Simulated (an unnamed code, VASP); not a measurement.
**Cross-check of Te2Mo between VASP and the unnamed code**

One calculation is typed for both programs; each brings its own data sets and cutoff. How far apart do they land?

Program: the unnamed code. Level of theory: plane waves, with VASP 6.6.1 beside it; relaxation of cell and atoms at LDA. Results are calculated unless marked as measured.

## 1. The structure

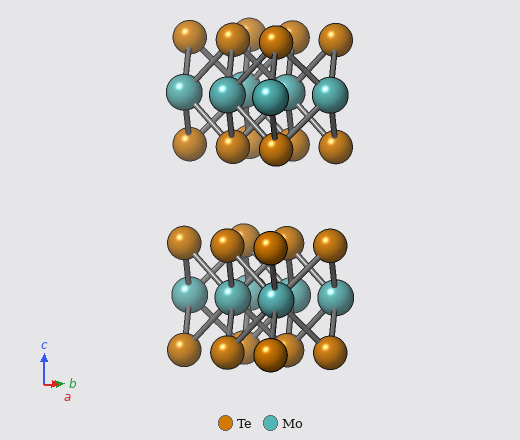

Start, viewed from the side, with the c axis up; tellurium orange, molybdenum teal. 3×2×1 cells are drawn.

## 2. The unnamed code: relaxation of cell and atoms, LDA

The unnamed code runs on its default PAW (the set named soft_2) files.

The relaxed volume is the usual yardstick between codes: its relative difference is about their pressure difference at one cell divided by the bulk modulus.

input.yaml

```yaml
crystal:
  lattice:
    - [3.4721054072, 0.0, 0.0]
    - [-1.7360527036, 3.0069314833, 0.0]
    - [0.0, 0.0, 23.0415079051]
  atoms:
    - { symbol: Te, position: [0.333333333, 0.666666667, 0.0708739377] }
    - { symbol: Te, position: [0.666666667, 0.333333333, 0.7729962667] }
    - { symbol: Te, position: [0.666666667, 0.333333333, 0.9291260623] }
    - { symbol: Te, position: [0.333333333, 0.666666667, 0.2270037333] }
    - { symbol: Mo, position: [0.333333333, 0.666666667, 0.8509271733] }
    - { symbol: Mo, position: [0.666666667, 0.333333333, 0.1490728267] }
hamiltonian:
  xc: lda
  pseudopotentials: { kind: paw }
kpoints:
  mp_grid: { grid: [8, 8, 1] }
scf:
  occupations: { method: gaussian, width: 0.02 }
relax:
  f_tol: 0.01
  max_steps: 60
  cell: { stress_tol: 0.05 }
output:
  forces: true
  stress: true
```

Command:

```bash
$ dft run input.yaml --threads 4 --pin off --max-ram 9216MiB --backend cpu --events-out ev --progress --plain --runs-dir out
```

Numbers of over 12 decimals in the logs are rounded to 6 here.

Output:

```text
Engine: dft, aarch64-unknown-linux-gnu
Pseudopotentials: kind: paw
Pseudopotential: Te, paw, valence charge 16, recommended cutoff 420 eV (normal), Te.paw
Pseudopotential: Mo, paw, valence charge 14, recommended cutoff 420 eV (normal), Mo.paw
Functional definition: SPW92
  exchange = slater_x
  correlation = pw_c
Crystal: 6 atoms, lattice volume = 240.562 Å³
Basis set: ecut = 420 eV, 4667 PW (Γ)
Bands: 56, of which v1, the nominal top of the filled ones, is band 46 counted from 1 (45 counted from 0)
Symmetry: 12 space group operations
Space group: P-3m1 (ITA 164), of the structure as read, at distance tolerance 6.2e-5 Å
k-points: 10 of 64
Non-local potential: Te, projectors of the file, l = 0: 2, l = 1: 2, l = 2: 2, l = 3: 2
Non-local potential: Mo, projectors of the file, l = 0: 3, l = 1: 2, l = 2: 2, l = 3: 1
PAW form: soft (Blöchl's): semilocal exchange-correlation on the pseudo side does not see the compensation charge
PAW frozen core: Te, regenerated for the run's functional, and the local potential with it (the file was generated under x = pbe(κ = 0.804, μ = 0.219515), c = pbe(β = 0.066725))
PAW frozen core: Mo, regenerated for the run's functional, and the local potential with it (the file was generated under x = pbe(κ = 0.804, μ = 0.219515), c = pbe(β = 0.066725))
PAW one-centre angular grid: Te, 590 points (default); XC on 64 Gauss nodes
PAW one-centre angular grid: Mo, 590 points (default); XC on 64 Gauss nodes
Initial density: superposition of atomic densities (neutral atoms: chi_scale 0, normalization atom), corrected by the library's trained network
Initial wavefunctions: pseudopotential atomic-orbital guess
Functional: x = slater, c = lda
SCF iter   1: F=—  HF=-36996.112807 eV  |F-HF|=—  |Δ(HF+E_count)|=         —  Δρ=5.93e-3  dr2=1.25e-1  ethr=1.77e-3  ⟨swp⟩=11.2  Hψ=2593  notcnv=0
preconditioner: auto → Resta (q_TF=auto, 2.324 Å⁻¹)  ε∞=4.7  [insulator: Δε(μ)=0.937 eV  Ē_g=7.508 eV  σ=0.020 eV  W_gap=1.00  n_scr=58 (ndim 8)  ℏωp=14.4 eV  f_vac=0.397  D(μ)=0.00/eV (n_scr^D=0)  ε∞_Penn≈4.7  vacuum switching on, ρ_ref=4.1e-3 e/Å³]
SCF iter   2: F=—  HF=-36996.102641 eV  |F-HF|=—  |Δ(HF+E_count)|=   1.02e-2  Δρ=3.19e-3  dr2=5.05e-2  ethr=1.35e-4  ⟨swp⟩=2.8  Hψ=869  notcnv=0  defer=30
SCF iter   3: F=—  HF=-36996.099035 eV  |F-HF|=—  |Δ(HF+E_count)|=   3.61e-3  Δρ=1.96e-3  dr2=7.17e-3  ethr=5.49e-5  ⟨swp⟩=2.5  Hψ=735  notcnv=0  defer=30
SCF iter   4: F=—  HF=-36996.098847 eV  |F-HF|=—  |Δ(HF+E_count)|=   1.88e-4  Δρ=6.98e-4  dr2=2.05e-3  ethr=7.79e-6  ⟨swp⟩=2.0  Hψ=716  notcnv=0  defer=30
SCF iter   5: F=—  HF=-36996.098729 eV  |F-HF|=—  |Δ(HF+E_count)|=   1.18e-4  Δρ=1.77e-4  dr2=9.58e-5  ethr=2.23e-6  ⟨swp⟩=2.0  Hψ=625  notcnv=0  defer=30
SCF iter   6: F=—  HF=-36996.098782 eV  |F-HF|=—  |Δ(HF+E_count)|=   5.28e-5  Δρ=5.58e-5  dr2=1.30e-5  ethr=1.04e-7  ⟨swp⟩=2.2  Hψ=717  notcnv=0  defer=30
SCF iter   7: F=—  HF=-36996.098784 eV  |F-HF|=—  |Δ(HF+E_count)|=   2.08e-6  Δρ=1.31e-5  dr2=1.63e-6  ethr=1.41e-8  ⟨swp⟩=2.1  Hψ=653  notcnv=0  defer=30
SCF iter   8: F=—  HF=-36996.098784 eV  |F-HF|=—  |Δ(HF+E_count)|=   2.29e-7  Δρ=4.70e-6  dr2=1.54e-7  ethr=1.77e-9  ⟨swp⟩=2.3  Hψ=798  notcnv=0  defer=30
SCF iter   9: F=-36996.098784 eV  HF=-36996.098784 eV  |F-HF|=6.35e-9  |Δ(HF+E_count)|=   5.13e-8  Δρ=1.74e-6  dr2=2.20e-8  ethr=1.09e-10  ⟨swp⟩=5.0  Hψ=1819  notcnv=0
SCF 1 converged in 9 iterations: F = -36996.098784 eV  dr2 = 2.20e-8
  greatest PAW one-centre occupation: 0.999 electrons in one spin orbital (limit 2), on the Te atom at site 3 (counted from 0), in its partial waves of l = 2
relax step   1: F+E_penalty+E_count = -36996.09878447 eV  Δ(F+E_penalty+E_count) = +0.000e0 eV  max|allowed force component| = 6.642e-2 eV/Å  Δτ_max = 0.0000 Å  P = -0.201 GPa  Ω = 240.562 Å³  (9 SCF iters, dr2 threshold 1.00e-7 eV, accepted)
[...]
relax step   2: F+E_penalty+E_count = -36996.09424682 eV  Δ(F+E_penalty+E_count) = +4.538e-3 eV  max|allowed force component| = 2.007e-1 eV/Å  Δτ_max = 0.0347 Å  P = +0.470 GPa  Ω = 240.465 Å³  energy of the carried Pulay correction = +1.362e-5 eV  (7 SCF iters, dr2 threshold 2.76e-7 eV, rejected (line search))
[...]
relax step   3: F+E_penalty+E_count = -36996.09941372 eV  Δ(F+E_penalty+E_count) = -6.292e-4 eV  max|allowed force component| = 2.096e-3 eV/Å  Δτ_max = 0.0036 Å  P = +0.021 GPa  Ω = 240.180 Å³  energy of the carried Pulay correction = +5.341e-5 eV  (10 SCF iters, accepted)
[...]
relax step   4: F+E_penalty+E_count = -36996.09936655 eV  Δ(F+E_penalty+E_count) = +4.717e-5 eV  max|allowed force component| = 2.097e-3 eV/Å  Δτ_max = 0.0000 Å  P = +0.021 GPa  Ω = 240.180 Å³  stress off target by 2.28e-2 GPa  SCF on the basis re-selected at this cell (its energy is not comparable with the rows above)  (4 SCF iters)
basis re-selected at this cell: Δ(F+E_penalty+E_count) = +4.717e-5 eV, ΔP = +0.000 GPa vs the last step (what re-selecting the basis moved, of the pressure what is left beyond the Pulay correction that the steps carried, after the strain that the cell walked since its last selection, with what the two solves' SCF thresholds leave and, on support functions, any second-order correction that the steps lacked; it is no m [...]
SCF converged after 4 iterations
Free energy (F): -36996.099367 eV
Harris-Foulkes:  -36996.099367 eV  (|F-HF|=8.73e-11)
Internal energy: -36996.099367 eV  (E = F + TS)
E sigma→0 (E₀):  -36996.099367 eV
Fermi energy:    6.173642 eV
--- Per-component energies (eV) ---
  E_band       = -1760.376185
  E_kinetic    = 1618.972765
  E_local      = -59745.487446  (includes V_loc(G=0)·N_el)
  E_nonlocal   = -920.153269
  E_hartree    = 29998.067124
  E_xc         = -863.801905
  E_vxc        = -881.464012  (∫ρ·V_xc dr)
  E_paw        = -24221.447382  (= ΣΔE_a)
  E_vpaw       = -1828.377868  (= ΣTr[D̂ρ^β])
  E_aug_tail   = -0.000643  (compensation charges beyond the density's cutoff)
  E_ewald      = 17134.091112
  E_core_change = 3.660277  (= ΣΔE_core)
  E_smearing   = -0.000000  (= −TS)
  E_closure    = 0.000000  (closes the sum)
  Σ components = -36996.099367   (vs F -36996.099367, Δ=0.00e0)
--- Forces (eV/Å), atoms counted from 1 ---
  atom   1  Te    -0.00000000    -0.00000000     0.00092790
  atom   2  Te    -0.00000000     0.00000000    -0.00209734
  atom   3  Te     0.00000000     0.00000000    -0.00092790
  atom   4  Te     0.00000000    -0.00000000     0.00209734
  atom   5  Mo    -0.00000000    -0.00000000    -0.00031509
  atom   6  Mo     0.00000000     0.00000000     0.00031509
  max |Σ_I F_I| component: 4.63e-18 eV/Å
--- Stress (GPa, compression-positive) ---
        0.022817       0.000000      -0.000000
        0.000000       0.022817      -0.000000
       -0.000000      -0.000000       0.017389
  P = ⅓ Tr σ = 0.0210 GPa (0.210 kbar)
--- Relaxed structure (3 steps of the walk, 2 accepted, 1 SCFs on fresh bases) ---
  F+E_penalty+E_count = -36996.09936655 eV   max|allowed force component| = 2.097e-3 eV/Å   (the final SCF, on the basis selected at the relaxed cell)
  cell:  # Å, volume = 240.1804 Å³
    - [3.469541, 0, 0]
    - [-1.734771, 3.004711, 0]
    - [0, 0, 23.038959]
  atoms:
    - { symbol: Te, position: [0.333333, 0.666667, 0.071029] }
    - { symbol: Te, position: [0.666667, 0.333333, 0.773116] }
    - { symbol: Te, position: [0.666667, 0.333333, 0.928971] }
    - { symbol: Te, position: [0.333333, 0.666667, 0.226884] }
    - { symbol: Mo, position: [0.333333, 0.666667, 0.850918] }
    - { symbol: Mo, position: [0.666667, 0.333333, 0.149082] }
```

It took 6.6 s on 4 threads of Arm Neoverse V1, shared host; peak memory 0.66 GiB; 25 s of CPU time.

## 3. VASP: relaxation of cell and atoms, LDA

The same cell, functional (in two slightly different forms), mesh and smearing now go to VASP, with its own data sets and cutoff.

Lines of VASP's logs that name or quote its potential files are left out.

INCAR

```
SYSTEM = Te2Mo
PREC = Accurate
ENCUT = 450
EDIFF = 1E-07
NELM = 120
ISMEAR = 0
SIGMA = 0.02
LREAL = .FALSE.
ALGO = Normal
GGA = CA
NBANDS = 32
LASPH = .TRUE.
LORBIT = 11
LWAVE = .FALSE.
LCHARG = .FALSE.
KPAR = 4
IBRION = 2
NSW = 60
ISIF = 3
EDIFFG = -0.01
POTIM = 0.4
```

POSCAR

```
Te2Mo
1.0
    3.4721054072      0.0000000000      0.0000000000
   -1.7360527036      3.0069314833      0.0000000000
    0.0000000000      0.0000000000     23.0415079051
Te Mo
4 2
Direct
    0.3333333330      0.6666666670      0.0708739377
    0.6666666670      0.3333333330      0.7729962667
    0.6666666670      0.3333333330      0.9291260623
    0.3333333330      0.6666666670      0.2270037333
    0.3333333330      0.6666666670      0.8509271733
    0.6666666670      0.3333333330      0.1490728267
```

KPOINTS

```
Automatic mesh
0
Gamma
8 8 1
0 0 0
```

Potentials, in the order of the species: Te and Mo_sv (LDA family, release 64).

Command:

```bash
$ mpirun -np 4 vasp_std
```

Output:

```text
[banner, memory and clock lines left out]
running    4 mpi-ranks, on    1 nodes
 distrk:  each k-point on    1 cores,    4 groups
 distr:  one band on    1 cores,    1 groups

 POSCAR found type information on POSCAR TeMo
 POSCAR found :  2 types and       6 ions
 LDA part: xc-table for (Slater(with rela. corr.)+CA(PZ))
 , standard interpolation
 POSCAR, INCAR and KPOINTS ok, starting setup
 FFT: planning ... GRIDC
 FFT: planning ... GRID_SOFT
 FFT: planning ... GRID
 WAVECAR not read
 entering main loop
       N       E                     dE             d eps       ncg     rms          rms(c)
DAV:   1     0.361474618956E+03    0.36147E+03   -0.24849E+04   808   0.122E+03
DAV:   2    -0.185933317020E+02   -0.38007E+03   -0.37094E+03   776   0.302E+02
DAV:   3    -0.415501022073E+02   -0.22957E+02   -0.22659E+02   792   0.633E+01
DAV:   4    -0.424877766658E+02   -0.93767E+00   -0.93400E+00   928   0.123E+01
DAV:   5    -0.425022660799E+02   -0.14489E-01   -0.14481E-01   824   0.175E+00    0.235E+01
DAV:   6    -0.415684042975E+02    0.93386E+00   -0.68112E+00   776   0.145E+01    0.878E+00
DAV:   7    -0.415183851404E+02    0.50019E-01   -0.65334E+00   720   0.114E+01    0.644E+00
DAV:   8    -0.411101146219E+02    0.40827E+00   -0.15076E+00   768   0.620E+00    0.290E+00
DAV:   9    -0.411190203695E+02   -0.89057E-02   -0.32062E-01   848   0.250E+00    0.148E+00
DAV:  10    -0.411038374849E+02    0.15183E-01   -0.73694E-02   784   0.149E+00    0.308E-01
DAV:  11    -0.411040338189E+02   -0.19633E-03   -0.40505E-03   872   0.321E-01    0.274E-01
DAV:  12    -0.411040177220E+02    0.16097E-04   -0.69631E-04   800   0.125E-01    0.167E-01
DAV:  13    -0.411040223440E+02   -0.46219E-05   -0.11039E-04   808   0.503E-02    0.124E-01
DAV:  14    -0.411040392408E+02   -0.16897E-04   -0.26060E-04   696   0.725E-02    0.215E-02
[...]
DAV:  18    -0.411043774494E+02   -0.54007E-04   -0.56545E-06   672   0.679E-03    0.235E-02
DAV:  19    -0.411044530697E+02   -0.75620E-04   -0.44577E-06   712   0.844E-03    0.419E-03
DAV:  20    -0.411044848271E+02   -0.31757E-04   -0.21650E-06   688   0.495E-03    0.564E-03
DAV:  21    -0.411044914968E+02   -0.66698E-05   -0.36800E-07   592   0.190E-03    0.615E-03
DAV:  22    -0.411044927836E+02   -0.12867E-05   -0.53717E-08   528   0.765E-04    0.388E-03
DAV:  23    -0.411044933394E+02   -0.55581E-06   -0.64381E-08   440   0.124E-03    0.149E-03
DAV:  24    -0.411044934940E+02   -0.15463E-06   -0.32083E-08   472   0.614E-04    0.494E-04
DAV:  25    -0.411044935263E+02   -0.32255E-07   -0.64974E-09   416   0.333E-04
   1 F= -.41104494E+02 E0= -.41104494E+02  d E =-.411045E+02
 curvature:   0.00 expect dE= 0.000E+00 dE for cont linesearch  0.000E+00
 trial: gam= 0.00000 g(F)=  0.643E-05 g(S)=  0.698E-04 ort = 0.000E+00 (trialstep = 0.100E+01)
 search vector abs. value=  0.762E-04
 bond charge predicted
       N       E                     dE             d eps       ncg     rms          rms(c)
DAV:   1    -0.411053173297E+02   -0.82384E-03   -0.17989E-02   664   0.103E+00    0.287E-01
DAV:   2    -0.411048752535E+02    0.44208E-03   -0.83078E-03   736   0.528E-01    0.149E-01
DAV:   3    -0.411045201379E+02    0.35512E-03   -0.26331E-03   712   0.229E-01    0.906E-02
DAV:   4    -0.411044996085E+02    0.20529E-04   -0.14172E-04   688   0.595E-02    0.285E-02
DAV:   5    -0.411044864017E+02    0.13207E-04   -0.91144E-05   768   0.539E-02    0.197E-02
DAV:   6    -0.411044843642E+02    0.20375E-05   -0.12339E-05   824   0.153E-02    0.356E-03
DAV:   7    -0.411044842883E+02    0.75903E-07   -0.12646E-06   768   0.678E-03    0.252E-03
DAV:   8    -0.411044843168E+02   -0.28520E-07   -0.80095E-08   448   0.151E-03
   2 F= -.41104484E+02 E0= -.41104484E+02  d E =0.920950E-05
 trial-energy change:    0.000009  1 .order    0.000005   -0.000076    0.000087
 step:   0.4319(harm=  0.4680)  dis= 0.00014  next Energy=   -41.104510 (dE=-0.161E-04)
 bond charge predicted
       N       E                     dE             d eps       ncg     rms          rms(c)
DAV:   1    -0.411047764563E+02   -0.29217E-03   -0.58135E-03   664   0.588E-01    0.162E-01
DAV:   2    -0.411046361046E+02    0.14035E-03   -0.26990E-03   736   0.300E-01    0.843E-02
DAV:   3    -0.411045206574E+02    0.11545E-03   -0.84855E-04   712   0.130E-01    0.516E-02
DAV:   4    -0.411045145258E+02    0.61316E-05   -0.45341E-05   664   0.335E-02    0.164E-02
DAV:   5    -0.411045103816E+02    0.41441E-05   -0.29347E-05   768   0.307E-02    0.110E-02
DAV:   6    -0.411045103307E+02    0.50991E-07   -0.38171E-06   752   0.856E-03    0.199E-03
DAV:   7    -0.411045103956E+02   -0.64986E-07   -0.35750E-07   592   0.377E-03
   3 F= -.41104510E+02 E0= -.41104510E+02  d E =-.168694E-04
 curvature:  -0.23 expect dE=-0.960E-06 dE for cont linesearch -0.928E-08
 trial: gam= 0.03122 g(F)=  0.288E-05 g(S)=  0.124E-05 ort = 0.174E-05 (trialstep = 0.886E+00)
 search vector abs. value=  0.431E-05
 reached required accuracy - stopping structural energy minimisation
```

(Continued in part 2 of 2.)

[Lines on the potential files, build, host, timing and source positions are cut from VASP's logs without a mark.]

[Logs are printed without paths, hosts, clocks, repeated set-up lines and the standing remarks that a program may print on its own settings, such as how far it seeks lower states.]

[Hosts, paths, dates, database ids (printed as entryN), source tags and the programs' standing remarks are cut or masked in the printed files.]
